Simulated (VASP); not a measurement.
# Titanium: formation energy of Ta on the Ti site, part 3 of 4

Wanted: what Ta on the Ti site costs in Titanium and how the lattice relaxes round it. The start is a cell from a database of measured crystal structures.

VASP 6.6.1, plane waves and PAW; the level of theory is named at each step.

Still holding for the runs below: The k-mesh is coarse for a metal.

So far. Step 2 (The host at zero pressure): The run ended after 6 ionic steps, 0.017 eV below its first step, once forces and stress met EDIFFG = -0.02. Step 3 (The perfect supercell): The host is treated as a metal, as its relaxation found a gap under 0.3 eV or none, and only the neutral defect is run.

## Step 4: Reference Ta

This step: r2SCAN; plane waves and PAW (Ta) (VASP 6.6.1).

System of this step: Ta. It takes space group Im-3m (No. 229, cubic). The conventional cell has a = 3.310 Å, b = 3.310 Å, c = 3.310 Å, α = 90.00°, β = 90.00°, γ = 90.00°. Ta has 8 Ta at 2.87 Å nearest.

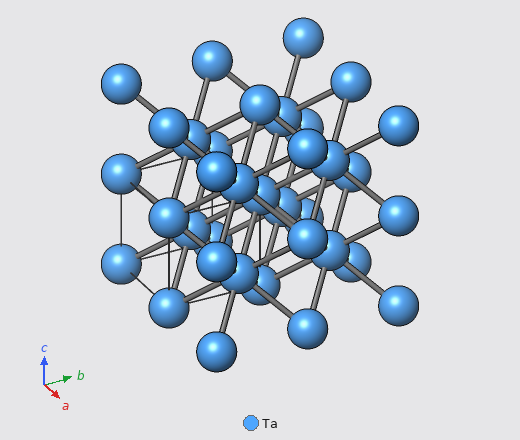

The cell of this step (tantalum blue). 2×2×2 conventional cells are drawn. Some periodic images of atoms are drawn too.

The reference for Ta is its crystal, relaxed at the cutoff of the large cell.

INCAR

```
SYSTEM = Ta
PREC = Normal
ENCUT = 300
EDIFF = 1E-05
NELM = 120
ISMEAR = 1
SIGMA = 0.1
LREAL = Auto
ALGO = Normal
METAGGA = R2SCAN
LASPH = .TRUE.
NBANDS = 8
LORBIT = 11
LWAVE = .FALSE.
LCHARG = .FALSE.
KPAR = 4
IBRION = 2
NSW = 25
ISIF = 3
EDIFFG = -0.02
POTIM = 0.4
```

POSCAR

```
Ta
1.0
   -1.6550000000      1.6550000000      1.6550000000
    1.6550000000     -1.6550000000      1.6550000000
    1.6550000000      1.6550000000     -1.6550000000
Ta
1
Direct
    0.0000000000      0.0000000000      0.0000000000
```

KPOINTS

```
Automatic mesh
0
Gamma
11 11 11
0 0 0
```

The projector-augmented-wave data sets are Ta (PBE family, release 64).

Launch:

```bash
$ mpirun -np 4 vasp_std
```

What it wrote:

```text
[banner, memory and clock lines left out]
running    4 mpi-ranks, on    1 nodes
 distrk:  each k-point on    1 cores,    4 groups
 distr:  one band on    1 cores,    1 groups

 POSCAR found type information on POSCAR Ta
 POSCAR found :  1 types and       1 ions
|                                                                             |
|               ----> ADVICE to this user running VASP <----                  |
|                                                                             |
|     You have a (more or less) 'small supercell' and for smaller cells       |
|     it is recommended to use the reciprocal-space projection scheme!        |
|     The real-space optimization is not efficient for small cells and it     |
|     is also less accurate ...                                               |
|     Therefore, set LREAL=.FALSE. in the INCAR file.                         |
|                                                                             |

 [... a notice as in an earlier step ...]

 LDA part: xc-table for (None), standard interpolation
 POSCAR, INCAR and KPOINTS ok, starting setup
 FFT: planning ... GRIDC
 FFT: planning ... GRID_SOFT
 FFT: planning ... GRID
 WAVECAR not read
 entering main loop
       N       E                     dE             d eps       ncg     rms          rms(c)
DAV:   1    -0.423119964730E+02   -0.42312E+02   -0.14400E+03   992   0.291E+02
DAV:   2    -0.483778327969E+02   -0.60658E+01   -0.57713E+01  1320   0.473E+01
DAV:   3    -0.484034242093E+02   -0.25591E-01   -0.25589E-01  1016   0.395E+00
DAV:   4    -0.484034427121E+02   -0.18503E-04   -0.18503E-04  1472   0.824E-02
DAV:   5    -0.484034427174E+02   -0.53115E-08   -0.58625E-08   992   0.878E-04    0.123E+01
DAV:   6    -0.487198742140E+02   -0.31643E+00   -0.91795E-02  1344   0.182E+00    0.719E+00
DAV:   7    -0.486191615040E+02    0.10071E+00   -0.31475E-01  1256   0.320E+00    0.160E+00
DAV:   8    -0.486179457752E+02    0.12157E-02   -0.10793E-02  1040   0.634E-01    0.180E-01
DAV:   9    -0.486181844483E+02   -0.23867E-03   -0.19253E-03  1064   0.221E-01    0.925E-02
DAV:  10    -0.486181584335E+02    0.26015E-04   -0.16343E-05  1080   0.323E-02    0.652E-02
DAV:  11    -0.486181276212E+02    0.30812E-04   -0.45274E-05  1040   0.369E-02    0.421E-03
DAV:  12    -0.486181293931E+02   -0.17719E-05   -0.34664E-07   480   0.385E-03
   1 F= -.48618129E+02 E0= -.48618048E+02  d E =-.486181E+02
 curvature:   0.00 expect dE= 0.000E+00 dE for cont linesearch  0.000E+00
 trial: gam= 0.00000 g(F)=  0.378E-61 g(S)=  0.305E-01 ort = 0.000E+00 (trialstep = 0.100E+01)
 search vector abs. value=  0.305E-01
 bond charge predicted
       N       E                     dE             d eps       ncg     rms          rms(c)
DAV:   1    -0.486072824647E+02    0.10845E-01   -0.78061E-01   920   0.668E+00    0.169E+00
DAV:   2    -0.486099202186E+02   -0.26378E-02   -0.40719E-03  1176   0.426E-01    0.950E-01
DAV:   3    -0.486079031920E+02    0.20170E-02   -0.38408E-03   968   0.310E-01    0.862E-02
DAV:   4    -0.486079081843E+02   -0.49923E-05   -0.26730E-05  1048   0.381E-02
   2 F= -.48607908E+02 E0= -.48608341E+02  d E =0.102212E-01
 trial-energy change:    0.010221  1 .order    0.011358   -0.030537    0.053252
 step:   0.3837(harm=  0.3645)  dis= 0.00000  next Energy=   -48.624052 (dE=-0.592E-02)
 bond charge predicted
       N       E                     dE             d eps       ncg     rms          rms(c)
DAV:   1    -0.486234506016E+02   -0.15547E-01   -0.28803E-01   944   0.397E+00    0.107E+00
DAV:   2    -0.486249398961E+02   -0.14893E-02   -0.19475E-03  1128   0.286E-01    0.589E-01
DAV:   3    -0.486240939075E+02    0.84599E-03   -0.15067E-03   952   0.192E-01    0.386E-02
DAV:   4    -0.486241028506E+02   -0.89431E-05   -0.91723E-06   976   0.227E-02
   3 F= -.48624103E+02 E0= -.48624084E+02  d E =-.597346E-02
 curvature:  -0.18 expect dE=-0.542E-06 dE for cont linesearch -0.542E-06
 trial: gam=-0.00978 g(F)=  0.918E-60 g(S)=  0.298E-05 ort = 0.302E-03 (trialstep = 0.877E+00)
 search vector abs. value=  0.390E-09
 reached required accuracy - stopping structural energy minimisation
```

The job ended after 6 s (4 MPI ranks of Intel Xeon 6975P-C (Granite Rapids), shared host; peak memory 0.36 GiB; 22 s of CPU time).

OUTCAR, selected parts (step 4):

```text
  LATTYP: Found a body centered cubic cell.
 ALAT       =     3.3100000000

 Subroutine GETGRP returns: Found 48 space group operations
 (whereof 48 operations were pure point group operations)

The static configuration has the point symmetry O_h .

 Found     56 irreducible k-points:

   k-points           NKPTS =     56   k-points in BZ     NKDIM =     56   number of bands    NBANDS=      8

   dimension x,y,z NGX =    12 NGY =   12 NGZ =   12
   dimension x,y,z NGXF=    24 NGYF=   24 NGZF=   24

   ENCUT  =  300.0 eV  22.05 Ry    4.70 a.u.   4.05  4.05  4.05*2*pi/ulx,y,z

   NELECT =       5.0000    total number of electrons

 E-fermi :   5.6881

 k-point     1 :       0.0000    0.0000    0.0000
  band No.  band energies     occupation
      1      -2.6415      2.00000
      2       6.5551     -0.00000
      3       6.5551     -0.00000
      4       6.5552     -0.00000
      5      10.0769      0.00000
      6      10.0769      0.00000
    ...

 k-point     2 :       0.0909    0.0000    0.0000
  band No.  band energies     occupation
      1      -2.2604      2.00000
      2       6.3016     -0.00000
      3       6.4624     -0.00000
      4       6.9335     -0.00000
      5       9.7000      0.00000
      6      10.0765      0.00000
    ...

  Total       -0.0050714     -0.0050714     -0.0050714      0.0000000     -0.0000000     -0.0000000
  in kB       -0.4584954     -0.4584954     -0.4584954      0.0000000     -0.0000000     -0.0000000
  external PRESSURE =      -0.4584954 kB  Pullay stress =       0.0000000 kB

  energy-cutoff  :      300.00
  volume of cell :       17.72
      direct lattice vectors                 reciprocal lattice vectors
    -1.642413742  1.642413742  1.642413742     0.000000000  0.304429991  0.304429991
     1.642413742 -1.642413742  1.642413742     0.304429991  0.000000000  0.304429991
     1.642413742  1.642413742 -1.642413742     0.304429991  0.304429991  0.000000000

 POSITION                                       TOTAL-FORCE (eV/Angst)
 -----------------------------------------------------------------------------------
      0.00000     -0.00000      0.00000        -0.000000      0.000000     -0.000000
 -----------------------------------------------------------------------------------
    total drift:                               -0.000000     -0.000000      0.000000

  FREE ENERGIE OF THE ION-ELECTRON SYSTEM (eV)
  ---------------------------------------------------
  free  energy   TOTEN  =       -48.6241028506 eV

  energy  without entropy=      -48.6240472630  energy(sigma->0) =      -48.62408432

 total charge
# of ion       s       p       d       tot
------------------------------------------
    1        0.670   0.737   3.425   4.832

[... 1 part as in an earlier step ...]

[... 7 further parts left out ...]
```

CONTCAR:

```
Ta
   1.00000000000000
    -1.6424137417990321    1.6424137417990321    1.6424137417990321
     1.6424137417990321   -1.6424137417990321    1.6424137417990321
     1.6424137417990321    1.6424137417990321   -1.6424137417990321
  Ta
     1
Direct
     0.0000000000000000    0.0000000000000000    0.0000000000000000
```

This run has no spin polarisation. Its electron count is odd, so without a moment it is a metal by construction. The data set Ta keeps the semicore shell frozen, which is cheaper and a little less accurate. The run keeps the 48 symmetry operations of its start, so it cannot find a distortion of lower symmetry.

Step by step:

| step | energy less that of the first step (eV) | largest force (eV/Å) | pressure (GPa) | volume (Å³) |
| --- | --- | --- | --- | --- |
| 1 | 0.0000 | 0.0000 | -4.54 | 18.13 |
| 2 | 0.0102 | 0.0000 | 8.40 | 17.08 |
| 3 | -0.0060 | 0.0000 | -0.05 | 17.72 |

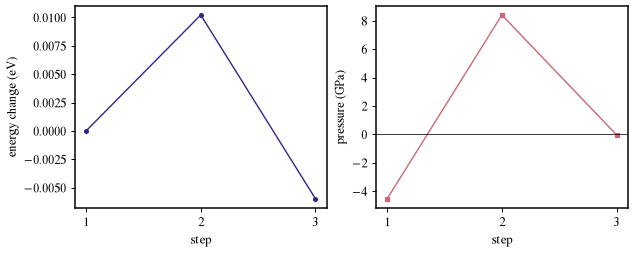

Energy and pressure along the relaxation.

| conventional cell, symmetrised | before | after | change |
| --- | --- | --- | --- |
| a (Å) | 3.310 | 3.285 | -0.8 % |
| b (Å) | 3.310 | 3.285 | -0.8 % |
| c (Å) | 3.310 | 3.285 | -0.8 % |
| volume (Å³/atom) | 18.13 | 17.72 | -2.3 % |

Final coordinates:

```
Ta
1.0
    -1.64241    1.64241    1.64241
     1.64241   -1.64241    1.64241
     1.64241    1.64241   -1.64241
Ta
1
Direct
  0.00000 0.00000 0.00000
```

Numbers from this step:

| Quantity | Value |
| --- | --- |
| electronic cycles | 20 |
| electrons | 5 |
| free energy (TOTEN) | -48.62 eV |
| Fermi energy | 5.688 eV |

The run ended after 3 ionic steps, 0.006 eV below its first step, once forces and stress met EDIFFG = -0.02.

Energy at zero smearing: -48.62408 eV.

[end of part 3 of 4]

[Lines on the potential files, build, host, timing and source positions are cut from VASP's logs without a mark.]

[Logs are printed without paths, hosts, clocks, repeated set-up lines and the standing remarks that a program may print on its own settings, such as how far it seeks lower states.]

[Hosts, paths, dates, database ids (printed as entryN), source tags and the programs' standing remarks are cut or masked in the printed files.]

[Runs that stopped without an error message from VASP are left out.]

[In band tables of VASP the shares of atoms and orbitals are scaled to a sum of 1 inside the atoms' spheres.]
